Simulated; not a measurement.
# HfPdSe4: from a guess to a relaxed structure, part 2 of 3

Where does this trial cell of HfPdSe4 go when cell and atoms are let free?

DFT PBE, scalar-relativistic, plane waves, PAW. Earlier steps stand in the parts before.

**4. Coarse relaxation**

Contents of input.yaml:

```yaml
crystal:
  lattice:
    - [-3.43951216, 3.43951216, 2.75841293]
    - [3.43951216, -3.43951216, 2.75841293]
    - [3.43951216, 3.43951216, -2.75841293]
  atoms:
    - { symbol: Hf, position: [0.5, 0.5, 0.0] }
    - { symbol: Pd, position: [0.0, 0.0, 0.0] }
    - { symbol: Se, position: [0.91297162, 0.41297162, 0.82594323] }
    - { symbol: Se, position: [0.58702838, 0.08702838, 0.17405677] }
    - { symbol: Se, position: [0.08702838, 0.91297162, 0.5] }
    - { symbol: Se, position: [0.41297162, 0.58702838, 0.5] }
basis:
  ecutwfc: 420
kpoints:
  mp_grid: { grid: [4, 4, 4] }
hamiltonian:
  xc: pbe
scf:
  occupations: { method: gaussian, width: 0.1 }
  lower_state_search: "off"
output:
  forces: true
  stress: true
  eigenvalues: true
relax:
  adjacent_minimum: "off"
  f_tol: 0.04
  max_steps: 70
  cell: { stress_tol: 0.4 }
```

Started as:

```sh
$ dft run input.yaml --threads 1 --pin off --max-ram 2560MiB --backend cpu --events-out ev --progress --plain --runs-dir out
```

The program printed:

```text
Warning: RAYON_NUM_THREADS=1 ignored (pool sized by the plan → 1); use --threads N
Engine: dft, x86_64-unknown-linux-gnu
Pseudopotentials: kind: paw
Pseudopotential: Hf, paw, valence charge 26, recommended cutoff 420 eV (normal), Hf.paw
Pseudopotential: Pd, paw, valence charge 18, recommended cutoff 420 eV (normal), Pd.paw
Pseudopotential: Se, paw, valence charge 16, recommended cutoff 420 eV (normal), Se.paw
Functional definition: PBE
  parameter kappa = 0.804
  parameter beta = 0.06672455060314922
  exchange = pbe_x(kappa = kappa, mu = beta*pi^2/3)
  correlation = pbe_c(beta = beta)
Crystal: 6 atoms, lattice volume = 130.531 Å³
Basis set: ecut = 420 eV, 2581 PW (Γ), exchange–correlation on 80×80×80 points (8 copies of the dense FFT grid, shifted against one another)
Bands: 65, of which v1, the nominal top of the filled ones, is band 54 counted from 1 (53 counted from 0)
Symmetry: 8 space group operations
Space group: I422 (ITA 97), of the structure as read, at distance tolerance 5.1e-5 Å
k-points: 13 of 64 (time reversal used)
Non-local potential: Hf, projectors of the file, l = 0: 3, l = 1: 2, l = 2: 2, l = 3: 3
Non-local potential: Pd, projectors of the file, l = 0: 2, l = 1: 2, l = 2: 2, l = 3: 1
Non-local potential: Se, projectors of the file, l = 0: 2, l = 1: 2, l = 2: 3, l = 3: 1
PAW form: soft (Blöchl's): semilocal exchange-correlation on the pseudo side does not see the compensation charge
PAW one-centre angular grid: Hf, 590 points (default); XC on 64 Gauss nodes
PAW one-centre angular grid: Pd, 590 points (default); XC on 64 Gauss nodes
PAW one-centre angular grid: Se, 590 points (default); XC on 64 Gauss nodes
Initial density: superposition of atomic densities (neutral atoms: chi_scale 0, normalization atom), corrected by the library's trained network
Initial wavefunctions: pseudopotential atomic-orbital guess
Functional: x = pbe(κ = 0.804, μ = 0.2195149727645171), c = pbe(β = 0.06672455060314922)
SCF iter   1: F=—  HF=-44572.081664 eV  |F-HF|=—  |Δ(HF+E_count)|=         —  Δρ=5.63e-3  dr2=5.18e-2  ethr=1.77e-3  ⟨swp⟩=5.4  Hψ=2828  notcnv=0  defer=1
preconditioner: auto → Resta (q_TF=auto, 2.643 Å⁻¹)  ε∞=6.0  [insulator: Δε(μ)=0.135 eV  Ē_g=10.530 eV  σ=0.100 eV  W_gap=0.65  n_scr=46 (ndim 8)  ℏωp=23.4 eV  f_vac=0.000  D(μ)=4.16/eV (n_scr^D=34)  ε∞_Penn≈6.0]
SCF iter   2: F=—  HF=-44572.076732 eV  |F-HF|=—  |Δ(HF+E_count)|=   4.93e-3  Δρ=2.93e-3  dr2=1.72e-2  ethr=4.80e-5  ⟨swp⟩=1.3  Hψ=1016  notcnv=0  defer=4
SCF iter   3: F=—  HF=-44572.074357 eV  |F-HF|=—  |Δ(HF+E_count)|=   2.38e-3  Δρ=3.81e-4  dr2=2.34e-4  ethr=1.59e-5  ⟨swp⟩=2.0  Hψ=981  notcnv=0  defer=4
SCF iter   4: F=—  HF=-44572.074314 eV  |F-HF|=—  |Δ(HF+E_count)|=   4.24e-5  Δρ=2.93e-4  dr2=5.35e-5  ethr=2.17e-7  ⟨swp⟩=2.4  Hψ=1508  notcnv=0  defer=4
SCF iter   5: F=—  HF=-44572.074270 eV  |F-HF|=—  |Δ(HF+E_count)|=   4.46e-5  Δρ=1.18e-4  dr2=1.04e-5  ethr=4.96e-8  ⟨swp⟩=2.1  Hψ=1305  notcnv=0  defer=4
SCF iter   6: F=—  HF=-44572.074269 eV  |F-HF|=—  |Δ(HF+E_count)|=   3.32e-7  Δρ=3.60e-5  dr2=1.52e-6  ethr=9.62e-9  ⟨swp⟩=2.1  Hψ=1368  notcnv=0  defer=4
SCF iter   7: F=—  HF=-44572.074269 eV  |F-HF|=—  |Δ(HF+E_count)|=   3.51e-7  Δρ=9.75e-6  dr2=1.29e-7  ethr=1.40e-9  ⟨swp⟩=2.1  Hψ=1409  notcnv=0  defer=4
SCF iter   8: F=-44572.074269 eV  HF=-44572.074269 eV  |F-HF|=3.62e-9  |Δ(HF+E_count)|=   2.75e-8  Δρ=2.75e-6  dr2=9.86e-9  ethr=9.26e-11  ⟨swp⟩=8.2  Hψ=3170  notcnv=0
SCF 1 converged in 8 iterations: F = -44572.074269 eV  dr2 = 9.86e-9
relax step   1: F+E_penalty+E_count = -44572.07426909 eV  Δ(F+E_penalty+E_count) = +0.000e0 eV  max|allowed force component| = 1.669e-2 eV/Å  Δτ_max = 0.0000 Å  P = -5.561 GPa  Ω = 130.531 Å³  (8 SCF iters, dr2 threshold 1.00e-7 eV, accepted)
Crystal: 6 atoms, lattice volume = 119.999 Å³
Basis set: ecut = 420 eV, 2321 PW (Γ), exchange–correlation on 80×80×80 points (8 copies of the dense FFT grid, shifted against one another)
Initial density: handed on by an earlier stage of this run
Initial wavefunctions: those handed on with the density
iter 1 solved again at ethr=9.92e-4 eV; its pass at ethr=3.10e-3 eV (dr2=1.07e0 eV) is discarded
SCF iter   1: F=—  HF=-44572.785869 eV  |F-HF|=—  |Δ(HF+E_count)|=         —  Δρ=1.91e-2  dr2=1.07e0  ethr=9.92e-4  ⟨swp⟩=1.5  Hψ=4095  notcnv=0
preconditioner: auto → Kerker (q_TF=auto, 2.681 Å⁻¹)  [metal: Δε(μ)=0.011 eV  Ē_g=10.927 eV  σ=0.100 eV  W_gap=0.06  n_scr=42 (ndim 8)  ℏωp=24.4 eV  f_vac=0.000  D(μ)=4.93/eV (n_scr^D=46)]
SCF iter   2: F=—  HF=-44572.680178 eV  |F-HF|=—  |Δ(HF+E_count)|=   1.06e-1  Δρ=1.06e-2  dr2=3.88e-1  ethr=9.91e-4  ⟨swp⟩=2.0  Hψ=965  notcnv=0
SCF iter   3: F=—  HF=-44572.615886 eV  |F-HF|=—  |Δ(HF+E_count)|=   6.43e-2  Δρ=2.43e-3  dr2=2.26e-2  ethr=3.59e-4  ⟨swp⟩=2.2  Hψ=1362  notcnv=0  defer=3
SCF iter   4: F=—  HF=-44572.609517 eV  |F-HF|=—  |Δ(HF+E_count)|=   6.37e-3  Δρ=1.48e-3  dr2=3.73e-3  ethr=2.09e-5  ⟨swp⟩=2.0  Hψ=1468  notcnv=0  defer=3
SCF iter   5: F=—  HF=-44572.608686 eV  |F-HF|=—  |Δ(HF+E_count)|=   8.31e-4  Δρ=5.70e-4  dr2=4.63e-4  ethr=3.46e-6  ⟨swp⟩=2.0  Hψ=1245  notcnv=0  defer=3
SCF iter   6: F=—  HF=-44572.608599 eV  |F-HF|=—  |Δ(HF+E_count)|=   8.68e-5  Δρ=1.48e-4  dr2=3.25e-5  ethr=4.29e-7  ⟨swp⟩=2.8  Hψ=1614  notcnv=0  defer=3
SCF iter   7: F=—  HF=-44572.608574 eV  |F-HF|=—  |Δ(HF+E_count)|=   2.53e-5  Δρ=7.95e-5  dr2=1.01e-5  ethr=3.01e-8  ⟨swp⟩=2.0  Hψ=1507  notcnv=0  defer=3
SCF iter   8: F=—  HF=-44572.608576 eV  |F-HF|=—  |Δ(HF+E_count)|=   2.25e-6  Δρ=3.27e-5  dr2=1.08e-6  ethr=9.33e-9  ⟨swp⟩=2.0  Hψ=1506  notcnv=0  defer=3
SCF iter   9: F=-44572.608576 eV  HF=-44572.608576 eV  |F-HF|=1.27e-7  |Δ(HF+E_count)|=   9.82e-8  Δρ=1.19e-5  dr2=1.86e-7  ethr=5.56e-10  ⟨swp⟩=8.8  Hψ=4134  notcnv=0
SCF 2 converged in 9 iterations: F = -44572.608576 eV  dr2 = 1.86e-7
relax step   2: F+E_penalty+E_count = -44572.60857572 eV  Δ(F+E_penalty+E_count) = -5.343e-1 eV  max|allowed force component| = 1.032e-1 eV/Å  Δτ_max = 0.0180 Å  P = +0.441 GPa  Ω = 119.999 Å³  energy of the carried Pulay correction = +1.344e-3 eV  (9 SCF iters, dr2 threshold 6.00e-7 eV, accepted)
Crystal: 6 atoms, lattice volume = 119.352 Å³
iter 1 solved again at ethr=8.23e-5 eV; its pass at ethr=3.10e-3 eV (dr2=8.89e-2 eV) is discarded
SCF iter   1: F=—  HF=-44572.903920 eV  |F-HF|=—  |Δ(HF+E_count)|=         —  Δρ=8.68e-3  dr2=8.74e-2  ethr=8.23e-5  ⟨swp⟩=1.7  Hψ=4714  notcnv=0
preconditioner: auto → Kerker (q_TF=auto, 2.683 Å⁻¹)  [metal: Δε(μ)=0.062 eV  Ē_g=10.939 eV  σ=0.100 eV  W_gap=0.33  n_scr=42 (ndim 8)  ℏωp=24.5 eV  f_vac=0.000  D(μ)=9.06/eV (n_scr^D=86)]
SCF iter   2: F=—  HF=-44572.889061 eV  |F-HF|=—  |Δ(HF+E_count)|=   1.49e-2  Δρ=4.86e-3  dr2=3.17e-2  ethr=8.10e-5  ⟨swp⟩=1.0  Hψ=845  notcnv=0
SCF iter   3: F=—  HF=-44572.881709 eV  |F-HF|=—  |Δ(HF+E_count)|=   7.35e-3  Δρ=7.59e-4  dr2=7.17e-4  ethr=2.94e-5  ⟨swp⟩=2.0  Hψ=1220  notcnv=0
SCF iter   4: F=—  HF=-44572.881753 eV  |F-HF|=—  |Δ(HF+E_count)|=   4.41e-5  Δρ=2.74e-4  dr2=1.26e-4  ethr=6.64e-7  ⟨swp⟩=2.0  Hψ=1529  notcnv=0
SCF iter   5: F=—  HF=-44572.881704 eV  |F-HF|=—  |Δ(HF+E_count)|=   4.88e-5  Δρ=1.07e-4  dr2=2.28e-5  ethr=1.17e-7  ⟨swp⟩=2.0  Hψ=1503  notcnv=0
SCF iter   6: F=—  HF=-44572.881701 eV  |F-HF|=—  |Δ(HF+E_count)|=   3.01e-6  Δρ=4.63e-5  dr2=2.28e-6  ethr=2.12e-8  ⟨swp⟩=2.0  Hψ=1530  notcnv=0
SCF iter   7: F=—  HF=-44572.881701 eV  |F-HF|=—  |Δ(HF+E_count)|=   7.27e-8  Δρ=2.65e-5  dr2=6.83e-7  ethr=5.56e-10  ⟨swp⟩=8.8  Hψ=4978  notcnv=0
SCF iter   8: F=-44572.881701 eV  HF=-44572.881701 eV  |F-HF|=7.81e-8  |Δ(HF+E_count)|=   1.10e-7  Δρ=1.17e-5  dr2=1.83e-7  ethr=5.56e-10  ⟨swp⟩=5.2  Hψ=3585  notcnv=0
SCF 3 converged in 8 iterations: F = -44572.881701 eV  dr2 = 1.83e-7
relax step   3: F+E_penalty+E_count = -44572.88170054 eV  Δ(F+E_penalty+E_count) = -2.731e-1 eV  max|allowed force component| = 1.504e-2 eV/Å  Δτ_max = 0.0234 Å  P = +0.417 GPa  Ω = 119.352 Å³  energy of the carried Pulay correction = +1.261e-3 eV  (8 SCF iters, dr2 threshold 6.00e-7 eV, accepted)
[... 13 lines left out ...]
relax step   4: F+E_penalty+E_count = -44573.06530237 eV  Δ(F+E_penalty+E_count) = -1.836e-1 eV  max|allowed force component| = 7.145e-2 eV/Å  Δτ_max = 0.0218 Å  P = +0.529 GPa  Ω = 119.193 Å³  energy of the carried Pulay correction = +1.109e-3 eV  (8 SCF iters, dr2 threshold 6.00e-7 eV, accepted)
[... 14 lines left out ...]
relax step   5: F+E_penalty+E_count = -44573.10082329 eV  Δ(F+E_penalty+E_count) = -3.552e-2 eV  max|allowed force component| = 2.736e-2 eV/Å  Δτ_max = 0.0650 Å  P = +0.209 GPa  Ω = 120.129 Å³  energy of the carried Pulay correction = +7.970e-4 eV  (9 SCF iters, dr2 threshold 6.00e-7 eV, accepted)
[... 12 lines left out ...]
relax step   6: F+E_penalty+E_count = -44573.11406132 eV  Δ(F+E_penalty+E_count) = -1.324e-2 eV  max|allowed force component| = 2.577e-2 eV/Å  Δτ_max = 0.0010 Å  P = -0.303 GPa  Ω = 120.755 Å³  energy of the carried Pulay correction = +7.635e-4 eV  (7 SCF iters, dr2 threshold 6.00e-7 eV, accepted)
[... 11 lines left out ...]
relax step   7: F+E_penalty+E_count = -44573.11536001 eV  Δ(F+E_penalty+E_count) = -1.299e-3 eV  max|allowed force component| = 3.425e-3 eV/Å  Δτ_max = 0.0153 Å  P = -0.107 GPa  Ω = 120.676 Å³  energy of the carried Pulay correction = +7.773e-4 eV  (7 SCF iters, dr2 threshold 4.09e-7 eV, accepted)
Initial wavefunctions: pseudopotential atomic-orbital guess (no wavefunctions were taken with the density)
iter 1 solved again at ethr=1.27e-7 eV; its pass at ethr=3.10e-3 eV (dr2=1.37e-4 eV) is discarded
SCF iter   1: F=—  HF=-44573.114983 eV  |F-HF|=—  |Δ(HF+E_count)|=         —  Δρ=1.03e-3  dr2=5.45e-5  ethr=1.27e-7  ⟨swp⟩=3.0  Hψ=4758  notcnv=0
preconditioner: auto → Kerker (q_TF=auto, 2.678 Å⁻¹)  [metal: Δε(μ)=0.043 eV  Ē_g=10.985 eV  σ=0.100 eV  W_gap=0.24  n_scr=42 (ndim 8)  ℏωp=24.4 eV  f_vac=0.005  D(μ)=5.58/eV (n_scr^D=54)]
SCF iter   2: F=—  HF=-44573.119503 eV  |F-HF|=—  |Δ(HF+E_count)|=   4.52e-3  Δρ=5.27e-4  dr2=1.70e-5  ethr=5.05e-8  ⟨swp⟩=2.0  Hψ=1546  notcnv=0
SCF iter   3: F=—  HF=-44573.120830 eV  |F-HF|=—  |Δ(HF+E_count)|=   1.33e-3  Δρ=2.11e-4  dr2=4.10e-6  ethr=1.58e-8  ⟨swp⟩=2.0  Hψ=1225  notcnv=0
SCF iter   4: F=—  HF=-44573.121079 eV  |F-HF|=—  |Δ(HF+E_count)|=   2.49e-4  Δρ=2.36e-5  dr2=3.61e-7  ethr=3.79e-9  ⟨swp⟩=2.0  Hψ=1153  notcnv=0
SCF iter   5: F=—  HF=-44573.121080 eV  |F-HF|=—  |Δ(HF+E_count)|=   1.41e-6  Δρ=7.06e-6  dr2=5.11e-8  ethr=3.34e-10  ⟨swp⟩=2.0  Hψ=1511  notcnv=0
SCF iter   6: F=—  HF=-44573.121080 eV  |F-HF|=—  |Δ(HF+E_count)|=   1.62e-7  Δρ=2.35e-6  dr2=1.52e-8  ethr=4.73e-11  ⟨swp⟩=2.1  Hψ=1532  notcnv=0
SCF iter   7: F=-44573.121080 eV  HF=-44573.121080 eV  |F-HF|=1.28e-9  |Δ(HF+E_count)|=   2.76e-9  Δρ=1.03e-6  dr2=1.96e-9  ethr=3.56e-12  ⟨swp⟩=3.2  Hψ=3652  notcnv=0
SCF 8 converged in 7 iterations: F = -44573.121080 eV  dr2 = 1.96e-9
relax step   8: F+E_penalty+E_count = -44573.12108031 eV  Δ(F+E_penalty+E_count) = -5.720e-3 eV  max|allowed force component| = 3.479e-3 eV/Å  Δτ_max = 0.0000 Å  P = +0.023 GPa  Ω = 120.676 Å³  stress off target by 2.43e-1 GPa  SCF on the basis re-selected at this cell (its energy is not comparable with the rows above)  (7 SCF iters)
basis re-selected at this cell: Δ(F+E_penalty+E_count) = -5.720e-3 eV, ΔP = +0.129 GPa vs the last step (what re-selecting the basis moved, of the pressure what is left beyond the Pulay correction that the steps carried, after the strain that the cell walked since its last selection, with what the two solves' SCF thresholds leave and, on support functions, any second-order correction that the steps lacked; it is no measure of the basis error at this ecutwfc). This SCF's stress stands 2.43e-1 GPa from its target on what of the cell is left free (relax.cell.stress_tol is 4.00e-1 GPa) and its largest allowed force component is 3.48e-3 eV/Å (relax.f_tol is 4.00e-2 eV/Å): within both
SCF converged after 7 iterations
Free energy (F): -44573.121080 eV
Harris-Foulkes:  -44573.121080 eV  (|F-HF|=1.28e-9)
Internal energy: -44573.093191 eV  (E = F + TS)
E sigma→0 (E₀):  -44573.107136 eV
Entropy (-TS):   -0.027889 eV (-4.648 meV/atom)
Fermi energy:    13.751042 eV
--- Per-component energies (eV) ---
  E_band       = -1613.293997
  E_kinetic    = 1405.846864
  E_local      = -16446.017378  (includes V_loc(G=0)·N_el)
  E_nonlocal   = -3406.206924
  E_hartree    = 7866.062629
  E_xc         = -883.961216
  E_vxc        = -868.762916  (∫ρ·V_xc dr)
  E_paw        = -18323.371299  (= ΣΔE_a)
  E_vpaw       = 1969.722444  (= ΣTr[D̂ρ^β])
  E_aug_tail   = -0.002206  (compensation charges beyond the density's cutoff)
  E_ewald      = -14785.443662
  E_smearing   = -0.027889  (= −TS)
  E_closure    = -0.000000  (closes the sum)
  Σ components = -44573.121080   (vs F -44573.121080, Δ=0.00e0)
--- Forces (eV/Å), atoms counted from 1 ---
  atom   1  Hf     0.00000000     0.00000000     0.00000000
  atom   2  Pd     0.00000000     0.00000000    -0.00000000
  atom   3  Se     0.00347864     0.00347864     0.00000000
  atom   4  Se    -0.00347864    -0.00347864    -0.00000000
  atom   5  Se     0.00347864    -0.00347864     0.00000000
  atom   6  Se    -0.00347864     0.00347864    -0.00000000
  max |Σ_I F_I| component: 1.50e-16 eV/Å
--- Stress (GPa, compression-positive) ---
       -0.087854       0.000000      -0.000000
        0.000000      -0.087854       0.000000
       -0.000000       0.000000       0.243486
  P = ⅓ Tr σ = 0.0226 GPa (0.226 kbar)
--- Band table (eV; the first three rows and the last of 13) ---
  k-point 0: bands = ["-70.8595", "-49.3099", "-36.6386", "-36.5855", "-36.5855", "-34.4169", "-34.4168", "-34.4130", "-34.4130", "-34.4088", "-34.4082", "-34.4082", "-34.4052", "-34.3652", "-34.3636", "-34.3636", "-34.3635", "-34.3155", "-34.3140", "-34.3140", "-34.3136", "-34.3111", "-34.3093", "-34.3061", "-34.3061", "-17.9694", "-17.9383", "-17.9383", "-1.3526", "0.6572", "0.7073", "0.7073", "0.7113", "0.7161", "0.7161", "0.7191", "1.1325", "1.1478", "1.1478", "8.2299", "8.8882", "8.8882", "9.0784", "9.7109", "9.7720", "9.9379", "9.9379", "10.8729", "11.3014", "11.5223", "11.5223", "11.5836", "12.8668", "13.7588", "14.2454", "14.5988", "14.5988", "16.2733", "16.2733", "16.4667", "16.9152", "17.2618", "17.8789", "21.0599", "21.7534"]
  k-point 1: bands = ["-70.8595", "-49.3099", "-36.6387", "-36.5857", "-36.5854", "-34.4169", "-34.4166", "-34.4133", "-34.4132", "-34.4086", "-34.4081", "-34.4076", "-34.4058", "-34.3649", "-34.3638", "-34.3637", "-34.3636", "-34.3153", "-34.3145", "-34.3140", "-34.3134", "-34.3107", "-34.3096", "-34.3063", "-34.3060", "-17.9702", "-17.9400", "-17.9383", "-0.9683", "0.5647", "0.6804", "0.6901", "0.7138", "0.7158", "0.7170", "0.7242", "0.8065", "1.0662", "1.2324", "8.0714", "8.8895", "8.9980", "9.0420", "9.0652", "9.2680", "10.3536", "10.4631", "10.9575", "11.1595", "11.4174", "11.4316", "12.1890", "13.0632", "13.3290", "13.9563", "14.6232", "14.8859", "16.0144", "16.0686", "16.7531", "17.4766", "17.9346", "18.6072", "20.9534", "21.2894"]
  k-point 2: bands = ["-70.8595", "-49.3099", "-36.6388", "-36.5859", "-36.5854", "-34.4167", "-34.4163", "-34.4138", "-34.4133", "-34.4078", "-34.4076", "-34.4071", "-34.4070", "-34.3644", "-34.3643", "-34.3637", "-34.3637", "-34.3152", "-34.3145", "-34.3140", "-34.3135", "-34.3104", "-34.3097", "-34.3065", "-34.3060", "-17.9709", "-17.9416", "-17.9384", "-0.1331", "0.1982", "0.4114", "0.6641", "0.7139", "0.7157", "0.7252", "0.7258", "0.7301", "0.7552", "1.3141", "8.3876", "8.5974", "8.7483", "9.0317", "9.0765", "9.6426", "10.3983", "10.5616", "10.9725", "11.0199", "11.1429", "11.2100", "11.7163", "13.0388", "13.2295", "13.9027", "14.3970", "16.0170", "16.0352", "16.4535", "16.8845", "18.8049", "18.9153", "19.9918", "20.0121", "20.2792"]
  k-point 12: bands = ["-70.8595", "-49.3099", "-36.6390", "-36.5858", "-36.5858", "-34.4170", "-34.4158", "-34.4128", "-34.4128", "-34.4089", "-34.4082", "-34.4082", "-34.4056", "-34.3645", "-34.3643", "-34.3643", "-34.3631", "-34.3158", "-34.3144", "-34.3134", "-34.3134", "-34.3104", "-34.3091", "-34.3066", "-34.3066", "-17.9725", "-17.9414", "-17.9414", "-0.0652", "0.6024", "0.6024", "0.6291", "0.7167", "0.7244", "0.7244", "0.7356", "0.8250", "0.8250", "1.1368", "6.5315", "7.1254", "8.2979", "8.2979", "8.6247", "9.4729", "11.0837", "11.2052", "11.2052", "11.2255", "11.2352", "12.0299", "13.3634", "13.3634", "14.5638", "14.7741", "14.7741", "15.3106", "16.5436", "17.4968", "17.4968", "17.6001", "19.2264", "20.2842", "20.4099", "20.4099"]
--- Relaxed structure (7 steps of the walk, 7 accepted, 1 SCFs on fresh bases) ---
  F+E_penalty+E_count = -44573.12108031 eV   max|allowed force component| = 3.479e-3 eV/Å   (the final SCF, on the basis selected at the relaxed cell)
  cell:  # Å, volume = 120.6758 Å³
    - [-3.0857877098769606, 3.0857877098769606, 3.1683128243777494]
    - [3.0857877098769606, -3.0857877098769606, 3.1683128243777494]
    - [3.0857877098769606, 3.0857877098769606, -3.1683128243777494]
  atoms:
    - { symbol: Hf, position: [0.5, 0.5, -4.415674339959483e-19] }
    - { symbol: Pd, position: [-4.202930036006385e-20, 1.6811720144025737e-19, 1.2608790108019356e-19] }
    - { symbol: Se, position: [0.9191040815265268, 0.41910408152652656, 0.8382081630530533] }
    - { symbol: Se, position: [0.5808959184734735, 0.08089591847347355, 0.161791836946947] }
    - { symbol: Se, position: [0.08089591847347347, 0.9191040815265268, 0.5000000000000002] }
    - { symbol: Se, position: [0.41910408152652656, 0.5808959184734734, 0.5] }
```

It took 40 s on 1 thread of AMD EPYC 9R45 (Zen 5), shared host; peak memory 0.49 GiB.

The steps of the relaxation:

| step | E - E(step 1) (eV/cell) | largest force component (eV/Å) | pressure (GPa) | volume (Å³) |
| --- | --- | --- | --- | --- |
| 1 | 0.0000 | 0.0167 | -5.56 | 130.53 |
| 2 | -0.5343 | 0.1032 | 0.44 | 120.00 |
| 3 | -0.8074 | 0.0150 | 0.42 | 119.35 |
| 4 | -0.9910 | 0.0714 | 0.53 | 119.19 |
| 5 | -1.0266 | 0.0274 | 0.21 | 120.13 |
| 6 | -1.0398 | 0.0258 | -0.30 | 120.75 |
| 7 | -1.0411 | 0.0034 | -0.11 | 120.68 |
| 8 | -1.0468 | 0.0035 | 0.02 | 120.68 |

Step 1 is the start. Step 8 repeats the geometry before it on a plane-wave basis chosen anew for that cell, so its energy need not be comparable with the rows above.

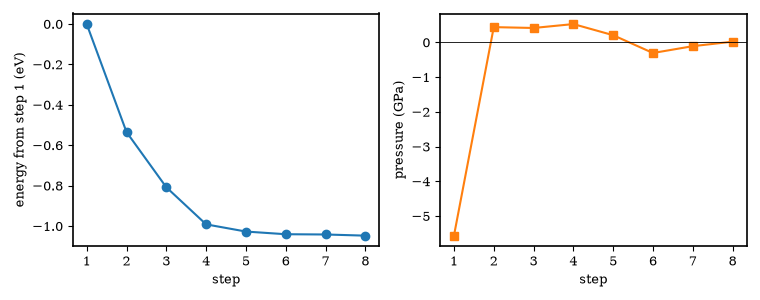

Energy and pressure along the relaxation.

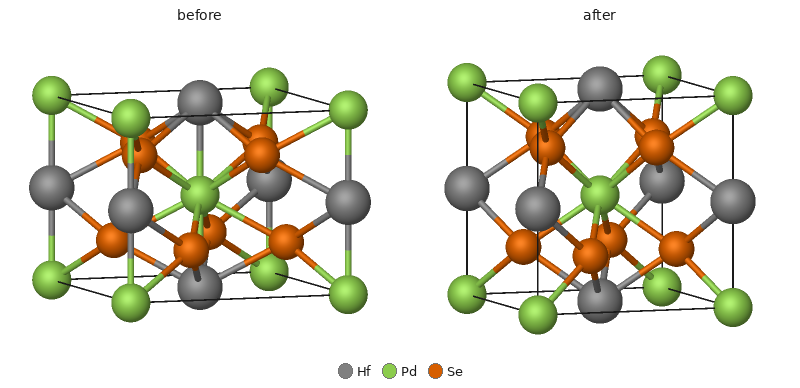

Before and after, at one scale.

Lengths and angles in the start's conventional setting:

|  | before | after | change |
| --- | --- | --- | --- |
| a (Å) | 6.879 | 6.172 | -10.3 % |
| b (Å) | 6.879 | 6.172 | -10.3 % |
| c (Å) | 5.517 | 6.337 | +14.9 % |
| volume (Å³/atom) | 21.76 | 20.11 | -7.5 % |
| shortest distance (Å) | 2.758 | 2.787 | +1.0 % |
| space group (0.01 Å) | I422 | I422 | same |

Forces and stress were held to the start's 8 operations: a distortion of lower symmetry was not tested.

(Continued in part 3 of 3.)
